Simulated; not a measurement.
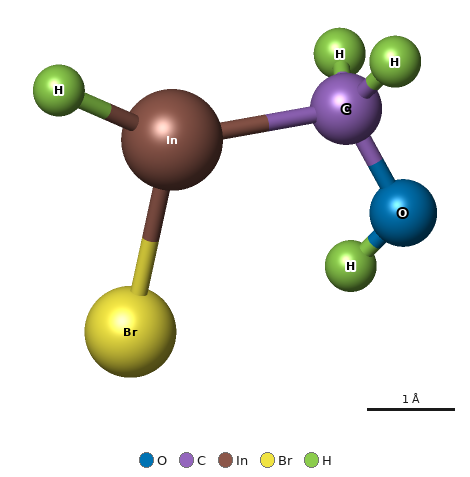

Fig. 1: The structure as given in the input (ball-and-stick view, seen at a tilt). Sticks mark near contacts.

**Molecular dynamics of CH4BrInO (part 1 of 2)**

CH4BrInO, SMILES O[CH2][InH][Br], computed with RKS r2SCAN-rvv10/def2-SVP.

The geometry comes from this level: PBE0-D4/def2-TZVP.

## Input
```yaml
crystal:
  periodic: [false, false, false]
  atoms:
    - {symbol: O, position_ang: [-0.425186, 1.485821, -0.613779]}
    - {symbol: C, position_ang: [0.418911, 0.866492, 0.316101]}
    - {symbol: In, position_ang: [0.386959, -1.291554, 0.077051]}
    - {symbol: Br, position_ang: [-1.931783, -1.606462, -0.869783]}
    - {symbol: H, position_ang: [-1.244549, 0.980161, -0.688604]}
    - {symbol: H, position_ang: [0.141165, 1.091327, 1.354860]}
    - {symbol: H, position_ang: [1.431411, 1.240462, 0.155784]}
    - {symbol: H, position_ang: [1.223062, -2.766246, 0.268371]}
basis:
  gaussian: {orbitals: def2-SVP}
hamiltonian: {xc: {name: r2SCAN}, dispersion: rvv10}
md: {timestep: 2 fs, n_steps: 30, ensemble: nve, temperature: 500, initial_velocities: maxwell_boltzmann, seed: 773}
```

Launch command:
```bash
dft run in.yaml --threads 4 --pin off --events-out ev --progress --plain --max-ram 10444MiB
```

## What the program printed
```
Functional definition: r2SCAN+rVV10
  name "r2SCAN+rVV10"
  cite "Furness, Kaplan, Ning, Perdew & Sun, J. Phys. Chem. Lett. 11, 8208 (2020) doi:10.1021/acs.jpclett.0c02405"
  cite "Furness, Kaplan, Ning, Perdew & Sun, J. Phys. Chem. Lett. 11, 9248 (2020) doi:10.1021/acs.jpclett.0c03077"
  cite "Vydrov & Van Voorhis, J. Chem. Phys. 133, 244103 (2010) doi:10.1063/1.3521275"
  cite "Sabatini, Gorni & de Gironcoli, Phys. Rev. B 87, 041108(R) (2013) doi:10.1103/PhysRevB.87.041108"
  cite "Ning et al., Phys. Rev. B 106, 075422 (2022) doi:10.1103/PhysRevB.106.075422"
  parent "r2scan"
  parameter k0 = 0.174
  parameter k1 = 0.065
  parameter a1 = 4.9479
  exchange = r2scan_x(k0 = k0, k1 = k1, a1 = a1)
  correlation = r2scan_c + rvv10(11.95, 0.0093)
1194 factors; their error is unknown
mean field evaluation 1: about -78349.5249 eV, gradient 5.2e1 eV
mean field evaluation 2: about -78271.7088 eV, gradient 1.5e2 eV
mean field evaluation 4: about -78355.7325 eV, gradient 9.8e0 eV
mean field evaluation 8: about -78356.0295 eV, gradient 1.0e-1 eV
mean field evaluation 16: about -78355.9590 eV, gradient 3.8e-4 eV
mean field -78355.95900090 eV, -2879.5283817066 hartree, gradient 6.9e-6 eV, S^2 0.000000; 0 other end points of the search recorded, 0 dependent functions left out
the calculation of the forces begins
reference -78355.95901408 eV, -2879.5283821910 hartree; 37, 37 occupied and 69, 69 virtual orbitals, 1194 factors
md step     0: t =     0.00 fs  T =   500.0 K  F+E_penalty+E_count = -78355.95900090 eV  E_kin = 0.387780 eV  conserved = -78355.57122091 eV  (30 SCF iters)
these checks for a lower state are left out or cut short: starts, cluster_reference, orbital_swaps, neighbouring_geometries, increment
1194 factors; their error is unknown
mean field -78355.88158101 eV, -2879.5255365780 hartree, gradient 1.9e-5 eV, S^2 0.000000; 0 other end points of the search recorded, 0 dependent functions left out
the calculation of the forces begins
reference -78355.88159416 eV, -2879.5255370612 hartree; 37, 37 occupied and 69, 69 virtual orbitals, 1194 factors
md step     1: t =     2.00 fs  T =   433.5 K  F+E_penalty+E_count = -78355.88158101 eV  E_kin = 0.336229 eV  conserved = -78355.54535187 eV  (29 SCF iters)
[... from here on the SCF iterations and repeated set-up lines of each step are left out, up to the last step ...]
md step     2: t =     4.00 fs  T =   392.6 K  F+E_penalty+E_count = -78355.86364239 eV  E_kin = 0.304483 eV  conserved = -78355.55915911 eV  (29 SCF iters)
md step     3: t =     6.00 fs  T =   331.9 K  F+E_penalty+E_count = -78355.80229874 eV  E_kin = 0.257410 eV  conserved = -78355.54488844 eV  (30 SCF iters)
md step     4: t =     8.00 fs  T =   374.1 K  F+E_penalty+E_count = -78355.85541358 eV  E_kin = 0.290116 eV  conserved = -78355.56529767 eV  (29 SCF iters)
md step     5: t =    10.00 fs  T =   357.8 K  F+E_penalty+E_count = -78355.81837428 eV  E_kin = 0.277514 eV  conserved = -78355.54086037 eV  (28 SCF iters)
md step     6: t =    12.00 fs  T =   367.2 K  F+E_penalty+E_count = -78355.84616345 eV  E_kin = 0.284812 eV  conserved = -78355.56135118 eV  (29 SCF iters)
md step     7: t =    14.00 fs  T =   296.6 K  F+E_penalty+E_count = -78355.77583942 eV  E_kin = 0.229994 eV  conserved = -78355.54584522 eV  (29 SCF iters)
md step     8: t =    16.00 fs  T =   289.6 K  F+E_penalty+E_count = -78355.78317954 eV  E_kin = 0.224601 eV  conserved = -78355.55857815 eV  (30 SCF iters)
md step     9: t =    18.00 fs  T =   267.3 K  F+E_penalty+E_count = -78355.74430211 eV  E_kin = 0.207339 eV  conserved = -78355.53696354 eV  (29 SCF iters)
md step    10: t =    20.00 fs  T =   328.2 K  F+E_penalty+E_count = -78355.81783053 eV  E_kin = 0.254519 eV  conserved = -78355.56331154 eV  (30 SCF iters)
md step    11: t =    22.00 fs  T =   326.6 K  F+E_penalty+E_count = -78355.80079526 eV  E_kin = 0.253296 eV  conserved = -78355.54749962 eV  (30 SCF iters)
md step    12: t =    24.00 fs  T =   351.3 K  F+E_penalty+E_count = -78355.83494463 eV  E_kin = 0.272450 eV  conserved = -78355.56249505 eV  (29 SCF iters)
md step    13: t =    26.00 fs  T =   288.5 K  F+E_penalty+E_count = -78355.76452271 eV  E_kin = 0.223757 eV  conserved = -78355.54076586 eV  (29 SCF iters)
md step    14: t =    28.00 fs  T =   306.5 K  F+E_penalty+E_count = -78355.80196263 eV  E_kin = 0.237684 eV  conserved = -78355.56427819 eV  (29 SCF iters)
md step    15: t =    30.00 fs  T =   302.4 K  F+E_penalty+E_count = -78355.78539028 eV  E_kin = 0.234514 eV  conserved = -78355.55087656 eV  (30 SCF iters)
md step    16: t =    32.00 fs  T =   339.6 K  F+E_penalty+E_count = -78355.82195806 eV  E_kin = 0.263386 eV  conserved = -78355.55857248 eV  (30 SCF iters)
md step    17: t =    34.00 fs  T =   335.0 K  F+E_penalty+E_count = -78355.81574419 eV  E_kin = 0.259791 eV  conserved = -78355.55595329 eV  (29 SCF iters)
md step    18: t =    36.00 fs  T =   311.2 K  F+E_penalty+E_count = -78355.80565533 eV  E_kin = 0.241339 eV  conserved = -78355.56431652 eV  (30 SCF iters)
md step    19: t =    38.00 fs  T =   269.9 K  F+E_penalty+E_count = -78355.76247040 eV  E_kin = 0.209306 eV  conserved = -78355.55316447 eV  (30 SCF iters)
md step    20: t =    40.00 fs  T =   282.0 K  F+E_penalty+E_count = -78355.77492473 eV  E_kin = 0.218710 eV  conserved = -78355.55621456 eV  (30 SCF iters)
md step    21: t =    42.00 fs  T =   314.4 K  F+E_penalty+E_count = -78355.80635025 eV  E_kin = 0.243804 eV  conserved = -78355.56254609 eV  (30 SCF iters)
md step    22: t =    44.00 fs  T =   339.2 K  F+E_penalty+E_count = -78355.82229608 eV  E_kin = 0.263092 eV  conserved = -78355.55920421 eV  (30 SCF iters)
md step    23: t =    46.00 fs  T =   335.7 K  F+E_penalty+E_count = -78355.82044084 eV  E_kin = 0.260364 eV  conserved = -78355.56007650 eV  (30 SCF iters)
md step    24: t =    48.00 fs  T =   284.8 K  F+E_penalty+E_count = -78355.76990082 eV  E_kin = 0.220842 eV  conserved = -78355.54905888 eV  (30 SCF iters)
md step    25: t =    50.00 fs  T =   313.1 K  F+E_penalty+E_count = -78355.80837669 eV  E_kin = 0.242809 eV  conserved = -78355.56556755 eV  (30 SCF iters)
md step    26: t =    52.00 fs  T =   314.3 K  F+E_penalty+E_count = -78355.78736312 eV  E_kin = 0.243758 eV  conserved = -78355.54360490 eV  (30 SCF iters)
md step    27: t =    54.00 fs  T =   375.6 K  F+E_penalty+E_count = -78355.85303660 eV  E_kin = 0.291303 eV  conserved = -78355.56173350 eV  (29 SCF iters)
md step    28: t =    56.00 fs  T =   370.0 K  F+E_penalty+E_count = -78355.83765131 eV  E_kin = 0.286930 eV  conserved = -78355.55072115 eV  (30 SCF iters)
md step    29: t =    58.00 fs  T =   390.2 K  F+E_penalty+E_count = -78355.86399650 eV  E_kin = 0.302589 eV  conserved = -78355.56140733 eV  (30 SCF iters)
these checks for a lower state are left out or cut short: starts, cluster_reference, orbital_swaps, neighbouring_geometries, increment
1194 factors; their error is unknown
mean field -78355.83038986 eV, -2879.5236553381 hartree, gradient 1.6e-5 eV, S^2 0.000000; 0 other end points of the search recorded, 0 dependent functions left out
the calculation of the forces begins
reference -78355.83040287 eV, -2879.5236558159 hartree; 37, 37 occupied and 69, 69 virtual orbitals, 1194 factors
1194 factors; their error is unknown
mean field evaluation 256: about -78355.5438 eV, gradient 1.1e1 eV
mean field -78355.83038986 eV, -2879.5236553381 hartree, gradient 1.7e-5 eV, S^2 0.000000; 1 other end points of the search recorded, 0 dependent functions left out
the calculation of the forces begins
reference -78355.83040287 eV, -2879.5236558159 hartree; 37, 37 occupied and 69, 69 virtual orbitals, 1194 factors
md step    30: t =    60.00 fs  T =   372.9 K  F+E_penalty+E_count = -78355.83038986 eV  E_kin = 0.289183 eV  conserved = -78355.54120677 eV  (30 SCF iters)
```

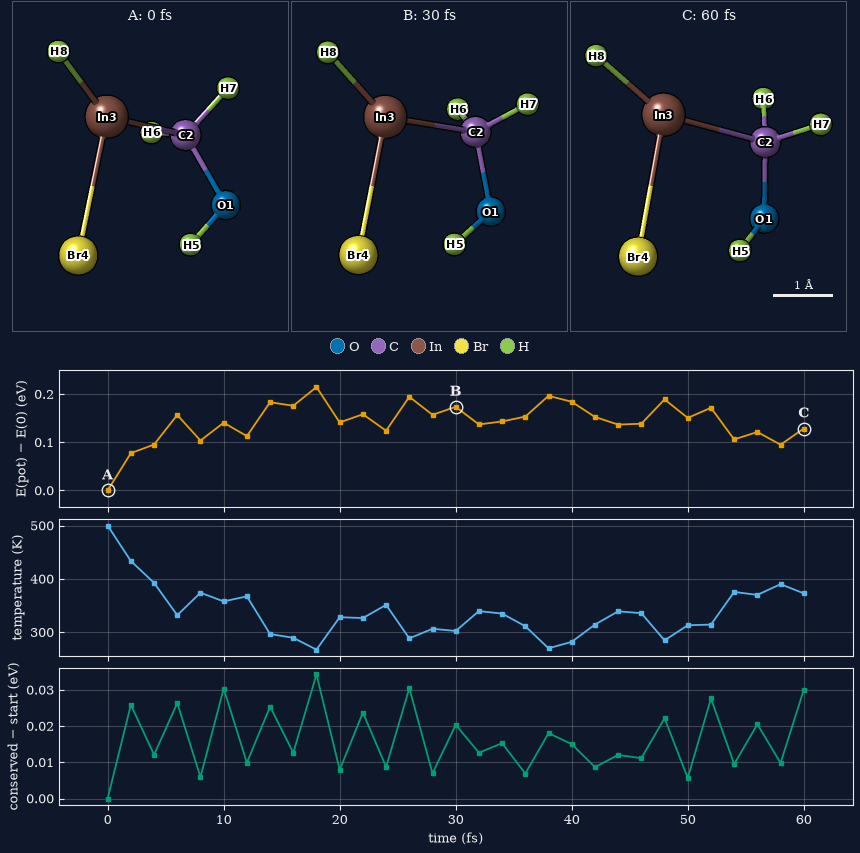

Fig. 2: Frames of the molecular dynamics (ball-and-stick, seen at a tilt) above the curves, on which the letters mark them. The trajectory kept here has 31 frames over 60 fs. The temperature starts at 500 K, ranges from 267 to 500 K and averages 328 K over the second half. The potential energy ends 0.129 eV above its first value. The conserved quantity stays within 0.034 eV. After an unweighted best fit of the last frame on the first, the root-mean-square displacement is 0.47 Å.

```
Total energy: -78355.83040287 eV, -2879.5236558159 hartree
Atom 0 at    -0.737894     1.463846    -0.307531 Å, force     1.800410     1.342149     1.265291 eV/Å
Atom 1 at     0.520063     0.886591    -0.167961 Å, force     0.859430    -0.068750    -0.474487 eV/Å
Atom 2 at     0.407367    -1.325281     0.136625 Å, force    -0.393921     0.659283    -0.312467 eV/Å
Atom 3 at    -1.918834    -1.554988    -0.926324 Å, force     0.039637    -0.095705     0.040405 eV/Å
Atom 4 at    -1.334051     0.856303    -0.694635 Å, force    -1.244541    -1.464962    -0.996393 eV/Å
Atom 5 at     1.095899     1.267938     0.696505 Å, force    -0.543871     0.185967     0.280488 eV/Å
Atom 6 at     1.241589     1.119440    -1.011549 Å, force    -0.666857    -0.413829     0.130260 eV/Å
Atom 7 at     0.954513    -2.827232     0.703335 Å, force     0.149713    -0.144153     0.066903 eV/Å
Dipole moment:     0.743283    -0.105155     0.220259 e Å
```

## Trajectory as extended XYZ (Å, eV, eV/Å), 31 frames, from step=0 to step=30
```
8
Properties=species:S:1:pos:R:3:forces:R:3 step=0 time_fs=0.0 energy=-78355.95900 temperature=500.0
O    -0.4252    1.4858   -0.6138    0.2985   0.1177  -0.1007
C     0.4189    0.8665    0.3161   -0.3995   0.1649  -0.3300
In    0.3870   -1.2916    0.0771    0.1604  -0.0911   0.0446
Br   -1.9318   -1.6065   -0.8698   -0.1685  -0.0028  -0.0731
H    -1.2445    0.9802   -0.6886   -0.2584  -0.1664   0.0607
H     0.1412    1.0913    1.3549   -0.0417   0.0232   0.4004
H     1.4314    1.2405    0.1558    0.3579   0.0949  -0.0068
H     1.2231   -2.7662    0.2684    0.0514  -0.1403   0.0050
8
Properties=species:S:1:pos:R:3:forces:R:3 step=1 time_fs=2.0 energy=-78355.88158 temperature=433.5
O    -0.4373    1.4732   -0.6003    1.5818   1.2567  -0.0794
C     0.4318    0.8558    0.2989   -0.8743   0.1547   0.1235
In    0.3852   -1.2898    0.0787    0.1673  -0.1693  -0.0477
Br   -1.9292   -1.6043   -0.8709   -0.1943  -0.0230  -0.0760
H    -1.2128    0.9662   -0.7096   -1.8031  -1.1857  -0.1225
H     0.1452    1.0558    1.3611    0.3991   0.0707  -0.1684
H     1.4240    1.2258    0.0633    0.6241   0.1676   0.3312
H     1.2288   -2.7478    0.2677    0.0994  -0.2717   0.0393
8
Properties=species:S:1:pos:R:3:forces:R:3 step=2 time_fs=4.0 energy=-78355.86364 temperature=392.6
O    -0.4456    1.4637   -0.5871   -1.0771  -0.1695  -0.6254
C     0.4420    0.8455    0.2820   -0.3535   0.3581   0.1496
In    0.3836   -1.2881    0.0803    0.2857  -0.3507  -0.0964
Br   -1.9268   -1.6021   -0.8721   -0.2455  -0.0162  -0.0896
H    -1.2501    0.9069   -0.7353    0.6314   0.3777   0.2815
H     0.1645    1.0230    1.3609    0.6324   0.1717  -0.4082
H     1.4405    1.2176   -0.0166    0.0477  -0.0777   0.7350
H     1.2383   -2.7398    0.2684    0.0789  -0.2934   0.0535
8
Properties=species:S:1:pos:R:3:forces:R:3 step=3 time_fs=6.0 energy=-78355.80230 temperature=331.9
O    -0.4565    1.4538   -0.5753   -1.9510  -0.6360  -0.8495
C     0.4510    0.8365    0.2656    0.2394   0.4537  -0.2090
In    0.3820   -1.2865    0.0820    0.4388  -0.6420  -0.1264
Br   -1.9245   -1.6000   -0.8733   -0.2857  -0.0180  -0.1023
H    -1.2632    0.8620   -0.7502    1.3879   0.9472   0.4689
H     0.2080    0.9967    1.3451    0.5656   0.3211  -0.1457
H     1.4588    1.2064   -0.0682   -0.3873  -0.2456   0.9134
H     1.2509   -2.7430    0.2713   -0.0077  -0.1804   0.0506
8
Properties=species:S:1:pos:R:3:forces:R:3 step=4 time_fs=8.0 energy=-78355.85541 temperature=374.1
O    -0.4721    1.4423   -0.5656   -0.4902   0.4286  -0.4449
C     0.4607    0.8288    0.2486    0.2793   0.3178  -0.4137
In    0.3806   -1.2851    0.0835    0.5496  -0.9667  -0.1481
Br   -1.9223   -1.5978   -0.8745   -0.2990  -0.0507  -0.1050
H    -1.2232    0.8534   -0.7472   -0.0645  -0.0478   0.1312
H     0.2732    0.9828    1.3236    0.3096   0.4389   0.2833
H     1.4623    1.1858   -0.0850   -0.1661  -0.1267   0.6563
H     1.2631   -2.7531    0.2760   -0.1186   0.0064   0.0410
8
Properties=species:S:1:pos:R:3:forces:R:3 step=5 time_fs=10.0 energy=-78355.81837 temperature=357.8
O    -0.4889    1.4318   -0.5570    1.4174   1.8425   0.1754
C     0.4714    0.8223    0.2302   -0.2445   0.1183   0.0529
In    0.3793   -1.2841    0.0850    0.6204  -1.2099  -0.1422
Br   -1.9203   -1.5957   -0.8758   -0.3058  -0.0788  -0.1052
H    -1.1857    0.8430   -0.7392   -1.8181  -1.4368  -0.3627
H     0.3502    0.9856    1.3131    0.0228   0.4136   0.2861
H     1.4594    1.1603   -0.0765    0.5143   0.1863   0.0630
H     1.2709   -2.7630    0.2824   -0.2065   0.1647   0.0326
8
Properties=species:S:1:pos:R:3:forces:R:3 step=6 time_fs=12.0 energy=-78355.84616 temperature=367.2
O    -0.5023    1.4258   -0.5479   -0.5000  -0.0065  -0.2659
C     0.4812    0.8160    0.2120   -0.3431   0.2142   0.8045
In    0.3783   -1.2835    0.0865    0.7089  -1.3048  -0.0827
Br   -1.9184   -1.5936   -0.8771   -0.3369  -0.0654  -0.1189
H    -1.2178    0.7776   -0.7450    0.3287   0.4197   0.1785
H     0.4281    1.0043    1.3134   -0.2440   0.2375  -0.1410
H     1.4763    1.1420   -0.0657    0.6281   0.2921  -0.4020
H     1.2707   -2.7665    0.2900   -0.2418   0.2133   0.0274
8
Properties=species:S:1:pos:R:3:forces:R:3 step=7 time_fs=14.0 energy=-78355.77584 temperature=296.6
O    -0.5169    1.4198   -0.5395   -1.0920  -0.9115  -0.3761
C     0.4900    0.8105    0.1964    0.4215   0.6655   1.0929
In    0.3775   -1.2833    0.0879    0.7212  -1.2688  -0.0251
Br   -1.9167   -1.5915   -0.8786   -0.3609  -0.0545  -0.1316
H    -1.2372    0.7282   -0.7440    1.1959   1.2863   0.3960
H     0.4966    1.0321    1.3084   -0.4663   0.0580  -0.4719
H     1.5171    1.1349   -0.0703   -0.2120   0.0693  -0.5166
H     1.2612   -2.7619    0.2986   -0.2073   0.1557   0.0324
8
Properties=species:S:1:pos:R:3:forces:R:3 step=8 time_fs=16.0 energy=-78355.78318 temperature=289.6
O    -0.5341    1.4116   -0.5320    0.2073  -0.0335   0.0444
C     0.5001    0.8071    0.1843    0.9325   0.9903   0.8856
In    0.3769   -1.2835    0.0894    0.6099  -1.1327  -0.0059
Br   -1.9151   -1.5895   -0.8800   -0.3569  -0.0855  -0.1308
H    -1.2109    0.7281   -0.7278    0.1508   0.3662   0.0627
H     0.5473    1.0621    1.2854   -0.5729  -0.0158  -0.3815
H     1.5499    1.1304   -0.0946   -0.8620  -0.1028  -0.5248
H     1.2438   -2.7513    0.3085   -0.1087   0.0138   0.0504
```

Time and hardware: the run behind this (8 atoms in its input) took 2 min on 4 threads of Arm Neoverse V1. The host was shared with other jobs. The program was a development build.
